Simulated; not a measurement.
# TiH+ (triplet): one geometry, many settings at distance Ti1–H2 = 1.522 Å

What do other methods and options give for TiH+ (triplet) at this geometry, and how long do they take?

Method: the settings change from run to run; program: unnamed code, Gaussian basis.

48 further runs of the same task are left out: 30 for a known fault of the program, 18 that didn't finish. Runs told in other sessions of the task aren't counted.

### Step 1. What is computed

The geometry derives from a PBE0/def2-TZVP stationary point (not a proven minimum). One bond is set to the value named and the two fragments are kept rigid.

2 atoms, charge 1, spin multiplicity 3.

Atoms are counted from 1 here; the program's logs count them from 0.

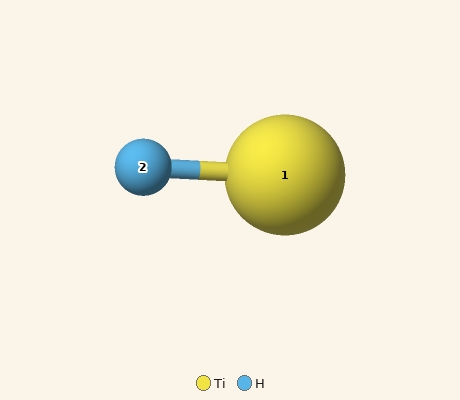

The geometry (titanium yellow, hydrogen blue); atoms are numbered from 1 in the order of the file.

### Step 2. CCSD on ROHF/6-31G*

in.yaml reads:

```yaml
crystal:
  periodic: [false, false, false]
  atoms:
    - {symbol: Ti, position_ang: [0.000000, 0.000000, 0.000000]}
    - {symbol: H, position_ang: [0.000000, 0.000000, 1.522000]}
basis:
  gaussian: {orbitals: "6-31G*"}
total_charge: 1
magnetization: {spin_polarized: false, initial_magnetization: 2}
correlation: {method: ccsd, electrons: valence, diis_vectors: 2}
accuracy: high
output: {forces: true}
```

Launch:

```sh
$ dft run in.yaml --threads 1 --pin off --events-out ev --progress --plain --max-ram 2393MiB
```

Output, cut to the lines that bear on the results:

```text
Functional definition: HF
  name "HF"
  cite "Fock, Z. Phys. 61, 126 (1930) doi:10.1007/BF01340294"
  parent pbe
[...]
683 factors; integrals over basis functions are off by at most 3.6e-9 eV
[...]
mean field -23092.99234015 eV, -848.6518155081 hartree, gradient 1.9e-8 eV, S^2 2.000000; 25 other end points of the search recorded, 0 dependent functions left out
[...]
determinant -23092.99234015 eV, -848.6518155081 hartree, with singles and doubles -23099.06420376 eV, -848.8749523802 hartree
determinant -23092.91093253 eV, -848.6488238333 hartree, with singles and doubles -23099.01600821 eV, -848.8731812261 hartree
determinant -23092.74870407 eV, -848.6428620472 hartree, with singles and doubles -23098.91709639 eV, -848.8695462839 hartree
determinant -23092.63176397 eV, -848.6385645781 hartree, with singles and doubles -23098.93537125 eV, -848.8702178729 hartree
determinant -23092.51580801 eV, -848.6343032750 hartree, with singles and doubles -23098.73212879 eV, -848.8627488501 hartree
determinant -23092.07988852 eV, -848.6182835291 hartree, with singles and doubles -23098.43520605 eV, -848.8518371407 hartree
determinant -23091.58021977 eV, -848.5999210413 hartree, with singles and doubles -23098.21242871 eV, -848.8436502245 hartree
determinant -23090.00379990 eV, -848.5419886795 hartree, with singles and doubles -23096.25157030 eV, -848.7715900071 hartree
determinant -23092.99234015 eV, -848.6518155081 hartree, with singles and doubles -23099.06624627 eV, -848.8750274409 hartree
determinant -23092.91093253 eV, -848.6488238333 hartree, with singles and doubles -23099.02008604 eV, -848.8733310837 hartree
determinant -23092.74870407 eV, -848.6428620472 hartree, with singles and doubles -23098.92660801 eV, -848.8698958297 hartree
determinant -23092.63176397 eV, -848.6385645781 hartree, with singles and doubles -23098.93908038 eV, -848.8703541806 hartree
determinant -23092.51580801 eV, -848.6343032750 hartree, with singles and doubles -23098.74957208 eV, -848.8633898791 hartree
5 core orbitals not correlated: weight in the atoms' cores, before any rotation towards them, 1.000 or more for the frozen orbitals, at most 0.000 for the correlated occupied ones
reference -23092.99234015 eV, -848.6518155081 hartree; 7, 5 occupied and 26, 28 virtual orbitals, 683 factors
second order -5.26947633 eV of doubles, -0.08550341 eV of singles
cycle   1  -6.07390644 eV  change   -3.2e-7 eV  update   1.7e-6
[...]
cycle  27  -6.07390646 eV  change   5.2e-11 eV  update   1.5e-9
[...]
Total energy: -23099.06624660 eV, -848.8750274533 hartree
Atom 0 at     0.000000     0.000000     0.000000 Å, force     0.000000     0.000000    -3.537160 eV/Å
Atom 1 at     0.000000     0.000000     1.522000 Å, force    -0.000000    -0.000000     3.537160 eV/Å
Dipole moment:     0.000000     0.000000    -0.772931 e Å
```

Wall time 16 s (1 thread of Arm Neoverse V1, shared host).

From the report: correlation -6.0739 eV; T1 0.021; largest double amplitude 0.05.

### Step 3. MRCISD+Q(relaxed)(2,6)/def2-mTZVP

in.yaml reads:

```yaml
crystal:
  periodic: [false, false, false]
  atoms:
    - {symbol: Ti, position_ang: [0.000000, 0.000000, 0.000000]}
    - {symbol: H, position_ang: [0.000000, 0.000000, 1.522000]}
basis:
  gaussian: {orbitals: def2-mTZVP}
total_charge: 1
magnetization: {spin_polarized: false, initial_magnetization: 2}
hamiltonian: {pseudopotentials: {relativity: none}}
correlation: {method: fic_mrcisd_q_relaxed, electrons: outside_noble_gas, active_space: {window: {electrons: 2, orbitals: 6}}}
```

The command is unchanged.

Output, cut to the lines that bear on the results:

```text
Functional definition: HF
  name "HF"
  cite "Fock, Z. Phys. 61, 126 (1930) doi:10.1007/BF01340294"
  parent pbe
[...]
376 factors; integrals over basis functions are off by at most 3.6e-4 eV
[...]
mean field -23094.69383237 eV, -848.7143441940 hartree, gradient 5.0e-6 eV, S^2 2.000000; 21 other end points of the search recorded, 0 dependent functions left out
reference -23094.60457988 eV, -848.7110642252 hartree; 12, 10 occupied and 24, 26 virtual orbitals, 376 factors
state -23094.83546152 eV, -848.7195489690 hartree
contracted CI cycle   1: correlation 0.00000000 eV, 0.0000000000 hartree, residual 6.67e0 eV
contracted CI cycle   2: correlation -0.81435900 eV, -0.0299271413 hartree, residual 2.17e0 eV
contracted CI cycle   3: correlation -0.90909967 eV, -0.0334087967 hartree, residual 9.28e-1 eV
[...]
contracted CI cycle  11: correlation -0.92818493 eV, -0.0341101669 hartree, residual 6.12e-2 eV
contracted CI cycle  12: correlation -0.92827402 eV, -0.0341134410 hartree, residual 2.50e-2 eV
contracted CI cycle  13: correlation -0.92828774 eV, -0.0341139451 hartree, residual 1.18e-2 eV
contracted CI cycle  14: correlation -0.92829116 eV, -0.0341140709 hartree, residual 5.66e-3 eV
contracted CI cycle  15: correlation -0.92829197 eV, -0.0341141007 hartree, residual 2.94e-3 eV
contracted CI cycle  16: correlation -0.92829221 eV, -0.0341141095 hartree, residual 1.76e-3 eV
contracted CI cycle  17: correlation -0.92829231 eV, -0.0341141132 hartree, residual 1.19e-3 eV
contracted CI cycle  18: correlation -0.92829235 eV, -0.0341141147 hartree, residual 6.94e-4 eV
state -23094.80863566 eV, -848.7185631369 hartree; corrected -23095.77478208 eV, -848.7540683630 hartree
state -23094.83546152 eV, -848.7195489690 hartree; corrected -23095.80846925 eV, -848.7553063437 hartree
Total energy: -23095.80846925 eV, -848.7553063437 hartree
```

Wall time 11 s (1 thread of Arm Neoverse V1, shared host).

From the report: 36 determinants; active occupations 0.84, 0.84, 0.16, 0.16, 0.00, 0.00.

### Step 4. CISD/def2-SVPD

in.yaml reads:

```yaml
crystal:
  periodic: [false, false, false]
  atoms:
    - {symbol: Ti, position_ang: [0.000000, 0.000000, 0.000000]}
    - {symbol: H, position_ang: [0.000000, 0.000000, 1.522000]}
basis:
  gaussian: {orbitals: def2-SVPD}
total_charge: 1
magnetization: {spin_polarized: false, initial_magnetization: 2}
correlation: {active_space: {ras: {orbitals: [10, 2, 30], electrons: 22, max_holes: 2, max_particles: 2}, fixed_orbitals: true}}
accuracy: high
output: {forces: true}
```

Same command.

Output, cut to the lines that bear on the results:

```text
Functional definition: HF
  name "HF"
  cite "Fock, Z. Phys. 61, 126 (1930) doi:10.1007/BF01340294"
  parent pbe
[...]
804 factors; integrals over basis functions are off by at most 3.6e-9 eV
[...]
mean field -23091.90557664 eV, -848.6118776858 hartree, gradient 1.9e-8 eV, S^2 2.000000; 20 other end points of the search recorded, 0 dependent functions left out
reference -23091.90557664 eV, -848.6118776858 hartree; 12, 10 occupied and 30, 32 virtual orbitals, 804 factors
state -23097.41602462 eV, -848.8143829139 hartree
[...]
Total energy: -23097.41602462 eV, -848.8143829139 hartree
Atom 0 at     0.000000     0.000000     0.000000 Å, force    -0.000000    -0.000000    -2.765574 eV/Å
Atom 1 at     0.000000     0.000000     1.522000 Å, force     0.000000     0.000000     2.765574 eV/Å
Dipole moment:     0.000000    -0.000000    -0.810291 e Å
```

Wall time 62 s (1 thread of Arm Neoverse V1, shared host); peak memory 0.29 GiB.

From the report: 382,334 determinants.

### Step 5. The runs in one table

```csv
level,correlated,functions,energy (eV),time
CCSD on ROHF/6-31G*,valence,38,-23099.0662,16 s
"MRCISD+Q(relaxed)(2,6)/def2-mTZVP",outside noble gas,36,-23095.8085,11 s
CISD/def2-SVPD,all,42,-23097.4160,62 s
```

### Step 6. Results

| quantity | value |
| --- | --- |
| runs | 3 |
| quickest | MRCISD+Q(relaxed)(2,6)/def2-mTZVP, 11 s |
| slowest | CISD/def2-SVPD, 62 s |

Total energies in different bases, with other cores or another treatment of relativity can't be set against each other. CISD/def2-SVPD took 6 times as long as MRCISD+Q(relaxed)(2,6)/def2-mTZVP; the jobs differ in more than the method.
